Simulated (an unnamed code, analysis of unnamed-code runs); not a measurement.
# NaS (P6_3/mmc), nudged elastic band: V_S hop (2.1 Å) (q = +1)

Wanted: path and barrier of a jump of S in NaS (P6_3/mmc) at charge +1. The case: V_S hop (2.1 Å), in a cell of 32 host atoms with 1 S taken out.

Method: plane-wave PAW DFT, PBEsol; nudged elastic band between two relaxed defect structures at fixed charge in a uniform background, in the unnamed code.

## (1) The starting structure

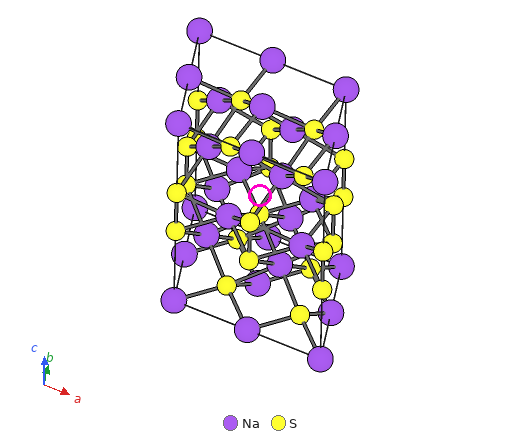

The starting structure, seen slightly off an axis (sodium purple, sulfur yellow). A ring marks the middle of the ideal hop wherever no atom is near it. Bonds to atoms that aren't drawn are left out. Some periodic images of atoms are drawn too.

The cell holds 31 atoms: 16 Na and 15 S. Its edges and angles: a = 8.918 Å, b = 8.918 Å, c = 10.065 Å, α = 90.0°, β = 90.0°, γ = 120.0°. It derives from NaS (space group P6_3/mmc). Nearest the centre at fractional (0.333, 0.667, 0.249): S14 at 1.07 Å, Na11 at 2.57 Å, Na3 at 2.57 Å, Na26 at 2.57 Å, Na9 at 3.59 Å, Na16 at 3.59 Å, Na24 at 3.59 Å, Na10 at 3.61 Å. The cell carries charge +1.

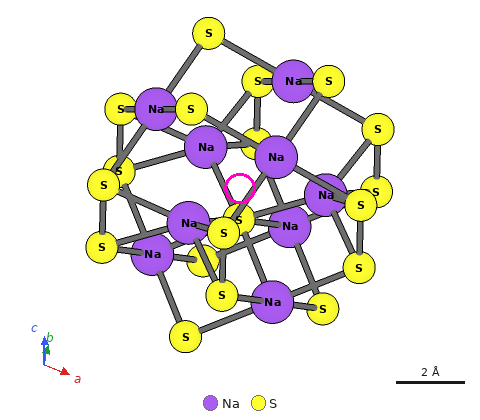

The atoms within 5 Å of the centre. A ring marks the middle of the ideal hop wherever no atom is near it.

The cell's shortest repeat is 8.9 Å.

## (2) Relaxation of the start point, charge +1

The ends come first: from an unrelaxed start the top is counted from too high an energy, and the barrier comes out too low. Small random displacements break the symmetry of the ideal sites, so that the defect can distort if it gains by it. The charge of +1 is set by the electron count, and a uniform background keeps the cell neutral. The cell holds an odd number of electrons, so the run is spin-polarised with the moment held at 1 μB.

File qp1_M1.start/input.yaml:

```yaml
crystal:
  lattice:
    - [8.91764388, 0.0, 0.0]
    - [-4.45882194, 7.72290614, 0.0]
    - [0.0, 0.0, 10.06536459]
  atoms:
    - { symbol: Na, position: [0.0, 0.0, 0.0] }
    - { symbol: Na, position: [0.0, 0.0, 0.5] }
    - { symbol: Na, position: [0.16666667, 0.33333333, 0.25] }
    - { symbol: Na, position: [0.33333333, 0.16666667, 0.75] }
    - { symbol: S, position: [0.16666667, 0.33333333, 0.6425377] }
    - { symbol: S, position: [0.33333333, 0.16666667, 0.1425377] }
    - { symbol: S, position: [0.33333333, 0.16666667, 0.3574623] }
    - { symbol: S, position: [0.16666667, 0.33333333, 0.8574623] }
    - { symbol: Na, position: [0.0, 0.5, 0.0] }
    - { symbol: Na, position: [0.0, 0.5, 0.5] }
    - { symbol: Na, position: [0.16666667, 0.83333333, 0.25] }
    - { symbol: Na, position: [0.33333333, 0.66666667, 0.75] }
    - { symbol: S, position: [0.16666667, 0.83333333, 0.6425377] }
    - { symbol: S, position: [0.33333333, 0.66666667, 0.1425377] }
    - { symbol: S, position: [0.16666667, 0.83333333, 0.8574623] }
    - { symbol: Na, position: [0.5, 0.0, 0.0] }
    - { symbol: Na, position: [0.5, 0.0, 0.5] }
    - { symbol: Na, position: [0.66666667, 0.33333333, 0.25] }
    - { symbol: Na, position: [0.83333333, 0.16666667, 0.75] }
    - { symbol: S, position: [0.66666667, 0.33333333, 0.6425377] }
    - { symbol: S, position: [0.83333333, 0.16666667, 0.1425377] }
    - { symbol: S, position: [0.83333333, 0.16666667, 0.3574623] }
    - { symbol: S, position: [0.66666667, 0.33333333, 0.8574623] }
    - { symbol: Na, position: [0.5, 0.5, 0.0] }
    - { symbol: Na, position: [0.5, 0.5, 0.5] }
    - { symbol: Na, position: [0.66666667, 0.83333333, 0.25] }
    - { symbol: Na, position: [0.83333333, 0.66666667, 0.75] }
    - { symbol: S, position: [0.66666667, 0.83333333, 0.6425377] }
    - { symbol: S, position: [0.83333333, 0.66666667, 0.1425377] }
    - { symbol: S, position: [0.83333333, 0.66666667, 0.3574623] }
    - { symbol: S, position: [0.66666667, 0.83333333, 0.8574623] }
total_charge: 1
basis:
  ecutwfc: 420
  xc_grid: 2
hamiltonian:
  xc: pbesol
kpoints:
  mp_grid: { grid: [1, 1, 1], shift: [0.25, 0.25, 0.25] }
magnetization:
  spin_polarized: true
  initial_magnetization: 1
  spin_locking: { lock_magnetization: hard }
scf:
  occupations: { method: fixed }
  max_iter: 80
output:
  forces: true
relax:
  f_tol: 0.02
  max_steps: 70
  random_displacement: { amplitude: 0.03, seed: 919 }
```

Command:

```console
$ dft run input.yaml --threads 4 --pin off --max-ram 7536MiB --backend cpu --events-out ev --progress --plain --runs-dir out
```

Numbers of over 12 decimals in the logs are rounded to 6 here.

Log:

```text
[... repeated set-up lines and file paths are left out, and long positions are rounded to six places ...]
The last accepted step is kept in <dir> (removed where the run ends without a failure and the disk answers)
Engine: dft, x86_64-unknown-linux-gnu
Pseudopotentials: kind: paw
Pseudopotential: Na, paw, valence charge 9, recommended cutoff 420 eV (normal), Na.paw
Pseudopotential: S, paw, valence charge 6, recommended cutoff 420 eV (normal), S.paw
Functional definition: PBEsol
  exchange = pbesol_x
  correlation = pbesol_c
Crystal: 31 atoms, lattice volume = 693.203 Å³
Basis set: ecut = 420 eV, 13539 PW (Γ), exchange–correlation on 120×120×144 points (8 copies of the dense FFT grid, shifted against one another)
Bands: 148, of which v1, the nominal top of the filled ones, is band 117 counted from 1 (116 counted from 0)
Symmetry: 1 space group operations
k-points: 1
Non-local potential: Na, projectors of the file, l = 0: 3, l = 1: 2, l = 2: 1
Non-local potential: S, projectors of the file, l = 0: 2, l = 1: 2, l = 2: 2
PAW form: soft (Blöchl's): semilocal exchange-correlation on the pseudo side does not see the compensation charge
PAW frozen core: Na, regenerated for the run's functional, and the local potential with it (the file was generated under x = pbe(κ = 0.804, μ = 0.219515), c = pbe(β = 0.066725))
PAW frozen core: S, regenerated for the run's functional, and the local potential with it (the file was generated under x = pbe(κ = 0.804, μ = 0.219515), c = pbe(β = 0.066725))
PAW one-centre angular grid: Na, 110 points (default); XC on 64 Gauss nodes
PAW one-centre angular grid: S, 110 points (default); XC on 64 Gauss nodes
Initial density: superposition of atomic densities (chi_scale 0.1, normalization cell, long waves kept (reshape's long-wave potential 0.18 eV rms))
Starting moments: Σ|m| = 1 μB on 31 of 31 sites
Initial wavefunctions: pseudopotential atomic-orbital guess
Functional: x = pbesol(κ = 0.804, μ = 0.123457), c = pbesol(β = 0.046)
SCF iter   1: F=—  HF=-36927.057455 eV  |F-HF|=—  |Δ(HF+E_count)|=         —  Δρ=3.08e-2 (↑2.72e-2 ↓3.08e-2)  dr2=2.27e1  dr2_m=5.55e-2  M=1.000 μB ∫|m|=1.022 μB  β_m=0.30  ethr=3.10e-3  ⟨swp⟩=5.0  Hψ=953  notcnv=0  defer=53
preconditioner: auto → Resta (q_TF=auto, 2.275 Å⁻¹)  ε∞=3.4  [insulator: Δε(μ)=0.128 eV  Ē_g=9.279 eV  n_scr=144 (ndim 8)  ℏωp=14.5 eV  f_vac=0.001  ε∞_Penn≈3.4]
spin=Collinear: Resta preconditioning applied to the charge; magnetization (m = ρ↑ − ρ↓) channel mixes plain (no charge-response kernel on spin).
SCF iter   2: F=—  HF=-36921.048850 eV  |F-HF|=—  |Δ(HF+E_count)|=    6.01e0  Δρ=1.93e-2 (↑1.70e-2 ↓1.93e-2)  dr2=9.55e0  dr2_m=2.42e-2  M=1.000 μB ∫|m|=1.024 μB  β_m=0.54  ethr=3.10e-3  ⟨swp⟩=2.0  Hψ=528  notcnv=0  defer=50
SCF iter   3: F=—  HF=-36917.180229 eV  |F-HF|=—  |Δ(HF+E_count)|=    3.87e0  Δρ=7.97e-3 (↑3.76e-3 ↓7.97e-3)  dr2=1.53e0  dr2_m=6.98e-2  M=1.000 μB ∫|m|=1.065 μB  β_m=0.77  ethr=3.10e-3  ⟨swp⟩=3.0  Hψ=529  notcnv=0  defer=58
SCF iter   4: F=—  HF=-36917.386073 eV  |F-HF|=—  |Δ(HF+E_count)|=   2.06e-1  Δρ=6.88e-3 (↑2.71e-3 ↓6.88e-3)  dr2=1.77e0  dr2_m=4.23e-2  M=1.000 μB ∫|m|=1.092 μB  β_m=0.64  ethr=6.55e-4  ⟨swp⟩=2.5  Hψ=362  notcnv=0  defer=59
SCF iter   5: F=—  HF=-36917.097090 eV  |F-HF|=—  |Δ(HF+E_count)|=   2.89e-1  Δρ=4.45e-3 (↑8.42e-4 ↓4.45e-3)  dr2=5.37e-1  dr2_m=2.64e-2  M=1.000 μB ∫|m|=1.080 μB  β_m=0.73  ethr=6.55e-4  ⟨swp⟩=2.0  Hψ=372  notcnv=0  defer=58
SCF iter   6: F=—  HF=-36917.035529 eV  |F-HF|=—  |Δ(HF+E_count)|=   6.16e-2  Δρ=2.63e-3 (↑3.86e-4 ↓2.63e-3)  dr2=1.75e-1  dr2_m=1.04e-2  M=1.000 μB ∫|m|=1.068 μB  β_m=0.86  ethr=2.30e-4  ⟨swp⟩=2.0  Hψ=284  notcnv=0  defer=58
SCF iter   7: F=—  HF=-36917.025667 eV  |F-HF|=—  |Δ(HF+E_count)|=   9.86e-3  Δρ=1.66e-3 (↑2.46e-4 ↓1.66e-3)  dr2=6.33e-2  dr2_m=4.05e-3  M=1.000 μB ∫|m|=1.064 μB  β_m=0.72  ethr=7.50e-5  ⟨swp⟩=2.0  Hψ=302  notcnv=0  defer=59
SCF iter   8: F=—  HF=-36917.027662 eV  |F-HF|=—  |Δ(HF+E_count)|=   2.00e-3  Δρ=3.37e-3 (↑1.90e-4 ↓3.37e-3)  dr2=2.62e-1  dr2_m=1.73e-2  M=1.000 μB ∫|m|=1.060 μB  β_m=0.53  ethr=2.71e-5  ⟨swp⟩=2.0  Hψ=328  notcnv=0  defer=59  recentre
SCF iter   9: F=—  HF=-36917.023433 eV  |F-HF|=—  |Δ(HF+E_count)|=   4.23e-3  Δρ=1.03e-3 (↑1.14e-4 ↓1.03e-3)  dr2=2.42e-2  dr2_m=1.70e-3  M=1.000 μB ∫|m|=1.064 μB  β_m=0.54  ethr=2.71e-5  ⟨swp⟩=2.0  Hψ=299  notcnv=0  defer=57
SCF iter  10: F=—  HF=-36917.022731 eV  |F-HF|=—  |Δ(HF+E_count)|=   7.02e-4  Δρ=5.22e-4 (↑4.95e-5 ↓5.22e-4)  dr2=6.09e-3  dr2_m=4.44e-4  M=1.000 μB ∫|m|=1.064 μB  β_m=0.61  ethr=1.04e-5  ⟨swp⟩=1.5  Hψ=281  notcnv=0  defer=58
SCF iter  11: F=—  HF=-36917.023058 eV  |F-HF|=—  |Δ(HF+E_count)|=   3.26e-4  Δρ=4.81e-4 (↑3.96e-5 ↓4.81e-4)  dr2=4.80e-3  dr2_m=3.67e-4  M=1.000 μB ∫|m|=1.062 μB  β_m=0.65  ethr=2.61e-6  ⟨swp⟩=2.0  Hψ=288  notcnv=0  defer=49
SCF iter  12: F=—  HF=-36917.022988 eV  |F-HF|=—  |Δ(HF+E_count)|=   6.98e-5  Δρ=2.19e-4 (↑2.76e-5 ↓2.19e-4)  dr2=1.17e-3  dr2_m=7.19e-5  M=1.000 μB ∫|m|=1.065 μB  β_m=0.55  ethr=2.06e-6  ⟨swp⟩=1.5  Hψ=273  notcnv=0  defer=50
SCF iter  13: F=—  HF=-36917.022965 eV  |F-HF|=—  |Δ(HF+E_count)|=   2.26e-5  Δρ=1.44e-4 (↑1.55e-5 ↓1.44e-4)  dr2=4.37e-4  dr2_m=3.18e-5  M=1.000 μB ∫|m|=1.065 μB  β_m=0.48  ethr=5.02e-7  ⟨swp⟩=1.0  Hψ=248  notcnv=0  defer=50
SCF iter  14: F=—  HF=-36917.022957 eV  |F-HF|=—  |Δ(HF+E_count)|=   8.00e-6  Δρ=1.15e-4 (↑8.53e-6 ↓1.15e-4)  dr2=2.97e-4  dr2_m=2.06e-5  M=1.000 μB ∫|m|=1.065 μB  β_m=0.72  ethr=1.88e-7  ⟨swp⟩=1.0  Hψ=248  notcnv=0  defer=50
SCF iter  15: F=—  HF=-36917.022949 eV  |F-HF|=—  |Δ(HF+E_count)|=   8.09e-6  Δρ=2.98e-5 (↑3.88e-6 ↓2.98e-5)  dr2=2.14e-5  dr2_m=1.39e-6  M=1.000 μB ∫|m|=1.064 μB  β_m=0.64  ethr=1.27e-7  ⟨swp⟩=1.0  Hψ=248  notcnv=0  defer=50
SCF iter  16: F=-36917.022948 eV  HF=-36917.022949 eV  |F-HF|=4.86e-8  |Δ(HF+E_count)|=   7.90e-7  Δρ=3.77e-6 (↑1.37e-6 ↓3.77e-6)  dr2=2.21e-7  dr2_m=1.87e-8  M=1.000 μB ∫|m|=1.064 μB  ethr=4.29e-9  ⟨swp⟩=3.0  Hψ=619  notcnv=0
SCF 1 converged in 16 iterations: F = -36917.022948 eV  dr2 = 2.21e-7
  greatest PAW one-centre occupation: 0.999 electrons in one spin orbital (limit 2), on the Na atom at site 17 (counted from 0), in its partial waves of l = 0
relax step   1: F+E_penalty+E_count = -36917.02294846 eV  Δ(F+E_penalty+E_count) = +0.000e0 eV  max|allowed force component| = 5.626e-1 eV/Å  Δτ_max = 0.0000 Å  (16 SCF iters, dr2 threshold 1.00e-5 eV, accepted)
[... the SCF cycles and remarks between the steps are left out from here to the last step ...]
[...]
SCF iter   2: F=—  HF=-36917.387068 eV  |F-HF|=—  |Δ(HF+E_count)|=   3.04e-3  Δρ=6.65e-4 (↑5.51e-4 ↓6.65e-4)  dr2=6.81e-3  dr2_m=5.33e-5  M=1.000 μB ∫|m|=1.063 μB  β_m=0.61  ethr=6.35e-6  ⟨swp⟩=1.0  Hψ=312  notcnv=0  defer=58
SCF iter   3: F=—  HF=-36917.384371 eV  |F-HF|=—  |Δ(HF+E_count)|=   2.70e-3  Δρ=2.83e-4 (↑9.03e-5 ↓2.83e-4)  dr2=2.27e-3  dr2_m=9.53e-5  M=1.000 μB ∫|m|=1.062 μB  β_m=0.52  ethr=2.92e-6  ⟨swp⟩=2.5  Hψ=419  notcnv=0  defer=58
SCF iter   4: F=—  HF=-36917.384101 eV  |F-HF|=—  |Δ(HF+E_count)|=   2.70e-4  Δρ=5.94e-5 (↑3.53e-5 ↓5.94e-5)  dr2=9.99e-5  dr2_m=3.29e-6  M=1.000 μB ∫|m|=1.062 μB  β_m=0.53  ethr=9.75e-7  ⟨swp⟩=1.5  Hψ=263  notcnv=0  defer=48
SCF iter   5: F=—  HF=-36917.384477 eV  |F-HF|=—  |Δ(HF+E_count)|=   3.76e-4  Δρ=2.50e-5 (↑1.96e-5 ↓2.50e-5)  dr2=1.53e-5  dr2_m=3.36e-7  M=1.000 μB ∫|m|=1.062 μB  β_m=0.62  ethr=4.29e-8  ⟨swp⟩=2.0  Hψ=352  notcnv=0  defer=48
SCF iter   6: F=—  HF=-36917.384479 eV  |F-HF|=—  |Δ(HF+E_count)|=   2.55e-6  Δρ=1.52e-5 (↑7.75e-6 ↓1.52e-5)  dr2=6.85e-6  dr2_m=2.21e-7  M=1.000 μB ∫|m|=1.062 μB  β_m=0.59  ethr=6.58e-9  ⟨swp⟩=2.0  Hψ=317  notcnv=0  defer=48
SCF iter   7: F=—  HF=-36917.384479 eV  |F-HF|=—  |Δ(HF+E_count)|=   9.19e-8  Δρ=4.58e-6 (↑3.18e-6 ↓4.58e-6)  dr2=6.53e-7  dr2_m=1.33e-8  M=1.000 μB ∫|m|=1.062 μB  β_m=0.62  ethr=2.94e-9  ⟨swp⟩=2.0  Hψ=311  notcnv=0  defer=48
iter 8 did not close the SCF: its close was put off for a magnetic moment that had not settled (scf_convergence_deferred on its scf_iter line)
SCF iter   8: F=-36917.384480 eV  HF=-36917.384480 eV  |F-HF|=4.48e-8  |Δ(HF+E_count)|=   2.07e-7  Δρ=1.27e-6 (↑1.18e-6 ↓1.27e-6)  dr2=5.50e-8  dr2_m=3.60e-10  M=1.000 μB ∫|m|=1.062 μB  β_m=0.69  ethr=4.29e-11  ⟨swp⟩=2.5  Hψ=830  notcnv=0
SCF iter   9: F=-36917.384480 eV  HF=-36917.384480 eV  |F-HF|=6.96e-9  |Δ(HF+E_count)|=   5.17e-8  Δρ=5.05e-7 (↑4.23e-7 ↓5.05e-7)  dr2=7.81e-9  dr2_m=1.05e-10  M=1.000 μB ∫|m|=1.062 μB  ethr=2.36e-11  ⟨swp⟩=1.0  Hψ=657  notcnv=0
SCF 5 converged in 9 iterations: F = -36917.384480 eV  dr2 = 7.81e-9
relax step   5: F+E_penalty+E_count = -36917.38447956 eV  Δ(F+E_penalty+E_count) = -2.756e-3 eV  max|allowed force component| = 1.230e-2 eV/Å  Δτ_max = 0.0379 Å  (9 SCF iters, accepted)
SCF converged after 9 iterations
Stability checked in part: among states of this total moment the steps that led to this state did not find it unstable. No probe was made; neither looks for a lower state of another moment (fixed_total_moment; see scf.lower_state_search)
Magnetization: 1.0000 μB (117.0000 up, 116.0000 down)
Absolute magnetization: 1.0608 μB (∫|ρ↑−ρ↓|, with the PAW one-centre terms)
Spin contamination: 0.0007 ħ² per cell (⟨S²⟩ above its minimum at these occupations)
Per-site moments (μB) at R_I (Å): [(0.00121595, 1.203961), (0.00116659, 1.196980), (9.318760457561158e-5, 1.087874), [... 28 left out ...]
Free energy (F): -36917.384480 eV
Harris-Foulkes:  -36917.384480 eV  (|F-HF|=6.96e-9)
Internal energy: -36917.384480 eV  (E = F + TS)
E sigma→0 (E₀):  -36917.384480 eV
Fermi energy:    3.230155 (↑ 3.213590, ↓ 3.230155) eV
--- Per-component energies (eV) ---
  E_band       = -3537.908844
  E_kinetic    = 3528.334742
  E_local      = -23328.232927  (includes V_loc(G=0)·N_el)
  E_nonlocal   = 2283.966608
  E_hartree    = 8386.631042
  E_xc         = -2050.994770
  E_vxc        = -2098.137020  (∫ρ·V_xc dr)
  E_paw        = -12816.414247  (= ΣΔE_a)
  E_vpaw       = -697.102799  (= ΣTr[D̂ρ^β])
  E_aug_tail   = -0.000356  (compensation charges beyond the density's cutoff)
  E_ewald      = -12922.478910
  E_core_change = 1.804340  (= ΣΔE_core)
  E_smearing   = -0.000000  (= −TS)
  E_closure    = 0.000000  (closes the sum)
  E_deformation_potential = 10.350539  (in the stress; not in F)
  Σ components = -36917.384480   (vs F -36917.384480, Δ=0.00e0)
--- Forces (eV/Å), atoms counted from 1 ---
  atom   1  Na    -0.00045118     0.00124122     0.00195220
  atom   2  Na     0.00016454    -0.00050422     0.00198461
  atom   3  Na     0.00102438    -0.00103818     0.00114558
  atom   4  Na     0.00068158     0.00117604     0.00313158
  atom   5  S      0.00364469     0.00161585    -0.00673061
  atom   6  S     -0.00382874    -0.00241125    -0.00029085
  atom   7  S      0.00408610    -0.00229182     0.00148877
  atom   8  S     -0.00014074     0.00218889     0.01229827
  atom   9  Na    -0.00225367    -0.00587673    -0.00422800
  atom  10  Na    -0.00338008    -0.00307844    -0.00719715
  atom  11  Na    -0.00320317     0.00339734    -0.00202718
  atom  12  Na    -0.00228279    -0.00117869    -0.00379586
  atom  13  S     -0.00450024     0.00372610     0.00302604
  atom  14  S     -0.00146027     0.00523062     0.00586074
  atom  15  S      0.00258250    -0.00458851     0.00023240
  atom  16  Na     0.00252999     0.00328579    -0.00613380
  atom  17  Na     0.00026445     0.00336721    -0.00531242
  atom  18  Na     0.00071803    -0.00148526     0.00045842
  atom  19  Na     0.00085610     0.00112293    -0.00219226
  atom  20  S     -0.00405283     0.00396098     0.00056524
  atom  21  S      0.00718891    -0.00426209    -0.00726950
  atom  22  S     -0.00749381     0.00232553     0.01031603
  atom  23  S     -0.00064744     0.00034724    -0.00233963
  atom  24  Na    -0.00029381    -0.00209350     0.00289209
  atom  25  Na     0.00315914    -0.00430436    -0.00539649
  atom  26  Na     0.00170638     0.00174794    -0.00062206
  atom  27  Na     0.00049785    -0.00174809     0.00097631
  atom  28  S      0.00366804    -0.00066542     0.00477553
  atom  29  S      0.00287407     0.00972061     0.00427882
  atom  30  S      0.00038730    -0.00326819    -0.00208039
  atom  31  S     -0.00204147    -0.00565806     0.00025144
  max |Σ_I F_I| component: 1.79e-5 eV/Å
--- Relaxed structure (5 steps of the walk, 5 accepted, 0 SCFs on fresh bases) ---
  F+E_penalty+E_count = -36917.38447956 eV   max|allowed force component| = 1.230e-2 eV/Å
  atoms:
    - { symbol: Na, position: [-0.000109, -0.002221, -0.003270] }
    - { symbol: Na, position: [0.001716, -0.001753, 0.498340] }
    - { symbol: Na, position: [0.167409, 0.341106, 0.249690] }
    - { symbol: Na, position: [0.336224, 0.162929, 0.755149] }
    - { symbol: S, position: [0.166914, 0.330187, 0.633417] }
    - { symbol: S, position: [0.328698, 0.167978, 0.139596] }
    - { symbol: S, position: [0.330647, 0.168310, 0.352808] }
    - { symbol: S, position: [0.170427, 0.331277, 0.846716] }
    - { symbol: Na, position: [0.030462, 0.516991, 0.010071] }
    - { symbol: Na, position: [-0.010049, 0.498128, 0.502696] }
    - { symbol: Na, position: [0.166132, 0.832897, 0.247098] }
    - { symbol: Na, position: [0.334110, 0.665245, 0.747088] }
    - { symbol: S, position: [0.167434, 0.832063, 0.634693] }
    - { symbol: S, position: [0.329786, 0.668458, 0.175095] }
    - { symbol: S, position: [0.169279, 0.831913, 0.849347] }
    - { symbol: Na, position: [0.481716, -0.030561, 0.010634] }
    - { symbol: Na, position: [0.502242, 0.008616, 0.502638] }
    - { symbol: Na, position: [0.661976, 0.335864, 0.237728] }
    - { symbol: Na, position: [0.836676, 0.162686, 0.753637] }
    - { symbol: S, position: [0.669327, 0.329883, 0.650526] }
    - { symbol: S, position: [0.829148, 0.167530, 0.141003] }
    - { symbol: S, position: [0.831279, 0.168538, 0.352969] }
    - { symbol: S, position: [0.671848, 0.331600, 0.862616] }
    - { symbol: Na, position: [0.482102, 0.516490, 0.013755] }
    - { symbol: Na, position: [0.507193, 0.492302, 0.503052] }
    - { symbol: Na, position: [0.657257, 0.830423, 0.249520] }
    - { symbol: Na, position: [0.837030, 0.665185, 0.756080] }
    - { symbol: S, position: [0.669499, 0.829641, 0.635615] }
    - { symbol: S, position: [0.829112, 0.667277, 0.140088] }
    - { symbol: S, position: [0.832739, 0.670200, 0.353330] }
    - { symbol: S, position: [0.666515, 0.831054, 0.849215] }
```

It took 22 s on 4 threads of Intel Xeon 6975P-C (Granite Rapids), shared host; peak memory 1.3 GiB.

(Part 1 of 4 ends here.)

[Logs are printed without paths, hosts, clocks, repeated set-up lines and the standing remarks that a program may print on its own settings, such as how far it seeks lower states.]

[Hosts, paths, dates, database ids (printed as entryN), source tags and the programs' standing remarks are cut or masked in the printed files.]
